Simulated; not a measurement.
# Bilayer TaSeS: surface electronic structure, part 4 of 5

Wanted: the bands by layer, the work function or ionisation potential, and valence spectra of bilayer TaSeS. Spin–orbit coupling is left out of the bands unless a step names it.

DFT, LDA, plane-wave PAW, default files, scalar-relativistic.

So far, work function, upper face (eV): step 3 (relaxing the atoms) 5.32; step 4 (bands by layer) 5.32.

## 5. Core holes

System of this step: TaSeS. The cell holds 24 atoms: 8 S, 8 Ta and 8 Se. Its edges and angles: a = 6.867 Å, b = 6.867 Å, c = 24.610 Å, α = 90.0°, β = 90.0°, γ = 120.0°. It derives from TaSeS. How the cell was made: sheets cut from a layered crystal; 2 sheets. Regions: L1, 4 atoms (4 S); L2, 4 atoms (4 Ta); L3, 4 atoms (4 Se); rest, 12 atoms (4 S, 4 Ta and 4 Se). Vacuum lies along c.

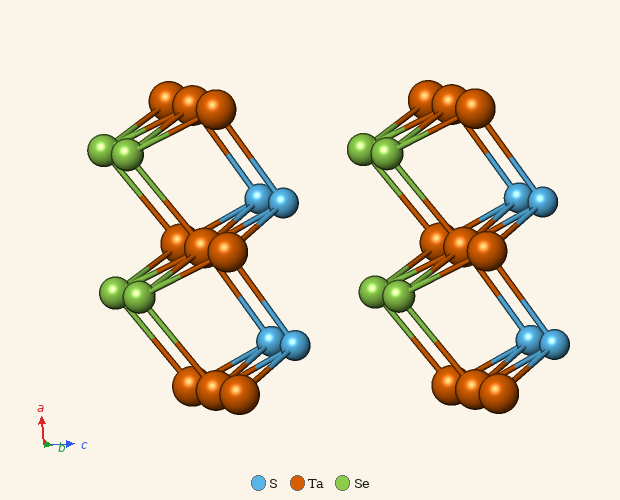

The cell of this step (sulfur blue, tantalum orange, selenium green). Some periodic images of atoms are drawn too.

XPS shifts tell sites apart. Each chosen atom gets a core hole in a self-consistent pass of its own, in a cell repeated 2×2×1 to part the hole from its images.

Input file input.yaml:

```yaml
crystal:
  lattice:
    - [6.8666555365, 0.0, 0.0]
    - [-3.4333277682, 5.9466981336, 0.0]
    - [0.0, 0.0, 24.6100817206]
  atoms:
    - { symbol: S, position: [0.1666666667, 0.3333333333, 0.6754766388] }
    - { symbol: S, position: [0.1666666667, 0.8333333333, 0.6754766388] }
    - { symbol: S, position: [0.6666666667, 0.3333333333, 0.6754766388] }
    - { symbol: S, position: [0.6666666667, 0.8333333333, 0.6754766388] }
    - { symbol: Ta, position: [0.0, 0.0, 0.6168000412] }
    - { symbol: Ta, position: [0.0, 0.5, 0.6168000412] }
    - { symbol: Ta, position: [0.5, 0.0, 0.6168000412] }
    - { symbol: Ta, position: [0.5, 0.5, 0.6168000412] }
    - { symbol: Se, position: [0.3333333333, 0.1666666667, 0.5502073158] }
    - { symbol: Se, position: [0.3333333333, 0.6666666667, 0.5502073158] }
    - { symbol: Se, position: [0.8333333333, 0.1666666667, 0.5502073158] }
    - { symbol: Se, position: [0.8333333333, 0.6666666667, 0.5502073158] }
    - { symbol: S, position: [0.1666666667, 0.3333333333, 0.4499330614] }
    - { symbol: S, position: [0.1666666667, 0.8333333333, 0.4499330614] }
    - { symbol: S, position: [0.6666666667, 0.3333333333, 0.4499330614] }
    - { symbol: S, position: [0.6666666667, 0.8333333333, 0.4499330614] }
    - { symbol: Ta, position: [0.0, 0.0, 0.3913539071] }
    - { symbol: Ta, position: [0.0, 0.5, 0.3913539071] }
    - { symbol: Ta, position: [0.5, 0.0, 0.3913539071] }
    - { symbol: Ta, position: [0.5, 0.5, 0.3913539071] }
    - { symbol: Se, position: [0.3333333333, 0.1666666667, 0.3244964117] }
    - { symbol: Se, position: [0.3333333333, 0.6666666667, 0.3244964117] }
    - { symbol: Se, position: [0.8333333333, 0.1666666667, 0.3244964117] }
    - { symbol: Se, position: [0.8333333333, 0.6666666667, 0.3244964117] }
kpoints:
  mp_grid: { grid: [6, 6, 1] }
scf:
  occupations: { method: fermi_dirac, width: 0.05 }
  n_extra_bands: 8
hamiltonian:
  xc: lda
  pseudopotentials: { kind: paw }
output:
  forces: true
  write_potential: true
  volumetric_format: []
  core_levels:
    shells: { Se: "3d", Ta: "4f", S: "2p" }
    counted_from: fermi_level
    add_spin: false
efield:
  axis: 3
  dipole_correction: true
```

On the command line:

```
> dft run input.yaml --threads 4 --pin off --max-ram 12288MiB --backend cpu --events-out ev --progress --plain --runs-dir out
```

Numbers of over 12 decimals in the logs are rounded to 6 here.

Log:

```text
[...]
Crystal: 24 atoms, lattice volume = 1004.926 Å³
Basis set: ecut = 420 eV, 19655 PW (Γ)
Bands: 148, of which v1, the nominal top of the filled ones, is band 140 counted from 1 (139 counted from 0)
Symmetry: 24 space group operations
[...]
k-points: 7 of 36 (time reversal used)
[...]
SCF iter   1: F=—  HF=-127505.344533 eV  |F-HF|=—  |Δ(HF+E_count)|=         —  Δρ=5.72e-3  dr2=4.28e0  ethr=1.77e-3  p=-0.163 e·Å  D=-2.94e-2 V/Å  ΔV_dip=0.72 eV  dr2_dipole=1.78e0  V_vac-E_F(+/−)=5.87/5.15 eV  ⟨swp⟩=7.0  Hψ=4093  notcnv=0
[...]
SCF iter   8: F=-127505.186233 eV  HF=-127505.186233 eV  |F-HF|=1.46e-10  |Δ(HF+E_count)|=   1.51e-7  Δρ=1.42e-6  dr2=2.43e-8  ethr=3.57e-11  p=-0.079 e·Å  D=-1.42e-2 V/Å  ΔV_dip=0.35 eV  dr2_dipole=7.12e-13  V_vac-E_F(+/−)=5.32/4.97 eV  ⟨swp⟩=12.7  Hψ=8700  notcnv=0
SCF 1 converged in 8 iterations: F = -127505.186233 eV  dr2 = 2.43e-8
[...]
── core hole 1/6: 2p of S 0 ──
── 2p of S 0: 161.561 eV over the cell without the hole, in 10 iterations ──
── core hole 2/6: 4f of Ta 4 ──
── 4f of Ta 4: 24.260 eV over the cell without the hole, in 10 iterations ──
── core hole 3/6: 3d of Se 8 ──
── 3d of Se 8: 54.032 eV over the cell without the hole, in 10 iterations ──
── core hole 4/6: 2p of S 12 ──
── 2p of S 12: 161.713 eV over the cell without the hole, in 10 iterations ──
── core hole 5/6: 4f of Ta 16 ──
── 4f of Ta 16: 24.224 eV over the cell without the hole, in 10 iterations ──
── core hole 6/6: 3d of Se 20 ──
── 3d of Se 20: 53.965 eV over the cell without the hole, in 10 iterations ──
SCF converged after 8 iterations
Free energy (F): -127505.186233 eV
[...]
Internal energy: -127505.066544 eV  (E = F + TS)
E sigma→0 (E₀):  -127505.126388 eV
Entropy (-TS):   -0.119689 eV (-4.987 meV/atom)
Fermi energy:    2.753960 eV
Dipole field:    D = -0.014155 V/Å  (p = -0.078611 e·Å, saw-weighted, corrected)
Work function:   Φ+ = 5.3223 eV   Φ− = 4.9740 eV
[...]
--- Forces (eV/Å), atoms counted from 1 ---
  atom   1  S     -0.00000000    -0.00000000     0.11135892
  atom   2  S     -0.00000000    -0.00000000     0.11135892
  atom   3  S     -0.00000000    -0.00000000     0.11135892
  atom   4  S     -0.00000000    -0.00000000     0.11135892
  atom   5  Ta     0.00000000     0.00000000     0.10242355
  atom   6  Ta     0.00000000     0.00000000     0.10242355
  atom   7  Ta     0.00000000    -0.00000000     0.10242355
  atom   8  Ta     0.00000000     0.00000000     0.10242355
  atom   9  Se     0.00000000     0.00000000     0.04415549
  atom  10  Se     0.00000000     0.00000000     0.04415549
  atom  11  Se     0.00000000     0.00000000     0.04415549
  atom  12  Se     0.00000000     0.00000000     0.04415549
  atom  13  S      0.00000000     0.00000000    -0.04175684
  atom  14  S      0.00000000     0.00000000    -0.04175684
  atom  15  S      0.00000000     0.00000000    -0.04175684
  atom  16  S      0.00000000     0.00000000    -0.04175684
  atom  17  Ta     0.00000000     0.00000000    -0.08681963
  atom  18  Ta     0.00000000     0.00000000    -0.08681963
  atom  19  Ta     0.00000000     0.00000000    -0.08681963
  atom  20  Ta     0.00000000     0.00000000    -0.08681963
  atom  21  Se     0.00000000     0.00000000    -0.12929989
  atom  22  Se     0.00000000     0.00000000    -0.12929989
  atom  23  Se    -0.00000000     0.00000000    -0.12929989
  atom  24  Se    -0.00000000     0.00000000    -0.12929989
  max |Σ_I F_I| component: 2.46e-4 eV/Å
--- Band table (eV; the first three rows and the last of 7) ---
  k-point 0: bands = [... 136 lower, 1.9015, 1.9015, 2.2001, 2.2001, 2.4258, 2.4258, 2.7706, 2.7706, ... 4 higher]
  k-point 1: bands = [... 136 lower, 1.9218, 1.9556, 2.1744, 2.1744, 2.4614, 2.4614, 2.8719, 2.9101, ... 4 higher]
  k-point 2: bands = [... 136 lower, 1.8988, 2.1071, 2.6141, 2.7126, 2.7791, 2.7791, 3.1689, 3.1689, ... 4 higher]
  k-point 6: bands = [... 136 lower, 2.8715, 2.8715, 2.8715, 3.0863, 3.0863, 3.0863, 3.5886, 3.5886, ... 4 higher]
--- Core levels from the Fermi level (as output.core_levels.counted_from types it; a hole's nearest image at 6.9 Å) ---
  the holes have no spin, as output.core_levels.add_spin types it
  atom         alike  shell      binding/eV   shift/eV difference/eV images/eV   SCF
  S 0              4     2p         161.561     +0.000       161.561         –    10
  Ta 4             4     4f          24.260     +0.000        24.260         –    10
  Se 8             4     3d          54.032     +0.000        54.032         –    10
  S 12             4     2p         161.713     +0.152       161.713         –    10
  Ta 16            4     4f          24.224     -0.036        24.224         –    10
  Se 20            4     3d          53.965     -0.067        53.965         –    10
  the dataset of S with a 2p hole: scattering error 0.001 eV (0.001 eV in the local channel); free atom: scalar-relativistic, large and small components
  the two lines of S's 2p: 2p1/2 +0.804 eV and 2p3/2 -0.402 eV off its levels, 1 : 2 in strength
  the dataset of Ta with a 4f hole: scattering error 0.245 eV; outside its bounds: its channels together can move a line by 0.249 eV; free atom: scalar-relativistic, large and small components
  the two lines of Ta's 4f: 4f5/2 +1.080 eV and 4f7/2 -0.810 eV off its levels, 3 : 4 in strength
  the dataset of Se with a 3d hole: scattering error 0.004 eV; free atom: scalar-relativistic, large and small components
  the two lines of Se's 3d: 3d3/2 +0.507 eV and 3d5/2 -0.338 eV off its levels, 2 : 3 in strength
```

Run time: 3 min. Hardware: 4 threads of Intel Xeon Platinum 8375C at 2.90GHz (Ice Lake), shared host; peak memory 3.5 GiB.

Numbers from this step:

```yaml
free_energy: -127505.1862 eV
energy_at_zero_smearing: -127505.1264 eV
smearing_term_ts: 0.1197 eV
symmetry_operations: 24
```

Each level is the free energy with the hole less that without it. The electron goes to the Fermi level, so the difference is a binding energy from E_F. The hole's nearest image is 6.9 Å away, and the holes carry no spin, so absolute levels are rough.

| atom | region | shell | level (eV) | shift (eV) | potential at nucleus, shift (V) | j lines (eV) | doubts |
| --- | --- | --- | --- | --- | --- | --- | --- |
| S1 | layer 1 | 2p | 161.56 | -0.15 | -0.20 | 162.37 / 161.16 | - |
| Ta5 | layer 2 | 4f | 24.26 | +0.04 | +0.02 | 25.34 / 23.45 | dataset error 0.25 eV |
| Se9 | layer 3 | 3d | 54.03 | +0.07 | +0.08 | 54.54 / 53.69 | - |
| S13 | other layers | 2p | 161.71 | +0.00 | +0.00 | 162.52 / 161.31 | - |
| Ta17 | other layers | 4f | 24.22 | +0.00 | +0.00 | 25.30 / 23.41 | dataset error 0.25 eV |
| Se21 | other layers | 3d | 53.97 | +0.00 | +0.00 | 54.47 / 53.63 | - |

Levels of p, d and f shells are means over their two j lines, weighted by degeneracy; the splitting comes from the atom's own solve. Shifts count from the last listed atom of each element. A higher potential at the nucleus binds core electrons more tightly, so that column is a rough initial-state shift.

The S 2p lines of the listed atoms alone (other atoms of the cell aren't counted), as Gaussians 0.5 eV wide, no depth weighting. Table of intensity by S 2p level; read off at these points:

| S 2p level (eV) | intensity (%) |
| --- | --- |
| 160.20 | 0.00209 |
| 160.40 | 0.0965 |
| 160.60 | 1.88 |
| 160.80 | 15.8 |
| 161.00 | 58.6 |
| 161.20 | 98.8 |
| 161.23 | 100.0 |
| 161.40 | 76.7 |
| 161.60 | 27.3 |
| 161.80 | 5.18 |
| 162.00 | 7.75 |
| 162.20 | 28.4 |
| 162.40 | 49.2 |
| 162.45 | 50.0 |
| 162.60 | 39.2 |
| 162.80 | 14.3 |
| 163.00 | 2.32 |
| 163.20 | 0.164 |
| 163.40 | 0.00493 |

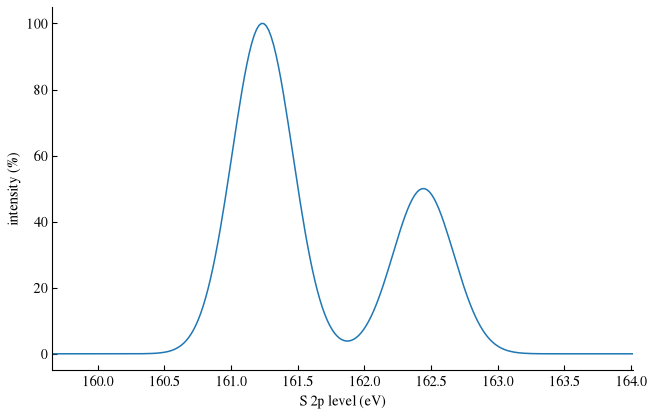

Intensity, plotted against S 2p level.

The intensity has structure finer than the step of the table below, so its rows give means over 0.5 eV, whole bins alone (the curve runs from 21.9 to 26.8 eV). Peaks (eV: height): 23.44: 100, 25.31: 75.

The Ta 4f lines of the listed atoms alone (other atoms of the cell aren't counted), as Gaussians 0.5 eV wide, no depth weighting. Table of intensity by Ta 4f level; means over each step:

| Ta 4f level (eV) | intensity (%) |
| --- | --- |
| 22.5 | 0.0746 |
| 23.0 | 20.9 |
| 23.5 | 78.6 |
| 24.0 | 7.27 |
| 24.5 | 0.303 |
| 25.0 | 29.2 |
| 25.5 | 48.8 |
| 26.0 | 1.79 |
| 26.5 | 5.5e-4 |

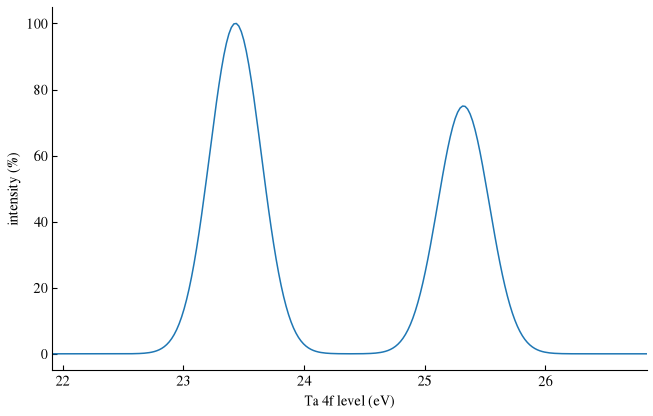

Intensity, plotted against Ta 4f level.

The Se 3d lines of the listed atoms alone (other atoms of the cell aren't counted), as Gaussians 0.8 eV wide, no depth weighting. Intensity against Se 3d level; read off at these points:

| Se 3d level (eV) | intensity (%) |
| --- | --- |
| 52.20 | 0.0102 |
| 52.40 | 0.106 |
| 52.60 | 0.774 |
| 52.80 | 4.02 |
| 53.00 | 14.9 |
| 53.20 | 38.9 |
| 53.40 | 72.5 |
| 53.60 | 97.0 |
| 53.70 | 100.0 |
| 53.80 | 96.6 |
| 54.00 | 80.6 |
| 54.20 | 71.0 |
| 54.40 | 70.7 |
| 54.60 | 64.2 |
| 54.80 | 44.7 |
| 55.00 | 22.6 |
| 55.20 | 8.13 |
| 55.40 | 2.08 |
| 55.60 | 0.377 |
| 55.80 | 0.0486 |
| 56.00 | 0.00443 |

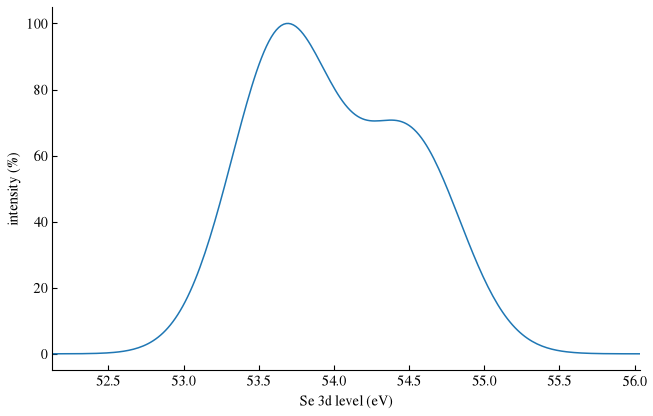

Intensity against Se 3d level.

[end of part 4 of 5]

[Logs are printed without paths, hosts, clocks, repeated set-up lines and the standing remarks that a program may print on its own settings, such as how far it seeks lower states.]

[Hosts, paths, dates, database ids (printed as entryN), source tags and the programs' standing remarks are cut or masked in the printed files.]

[Maps of the electrostatic potential energy from the program leave out the sawtooth potential of an applied field or a dipole correction, so their vacuum need not be flat; work functions include it.]
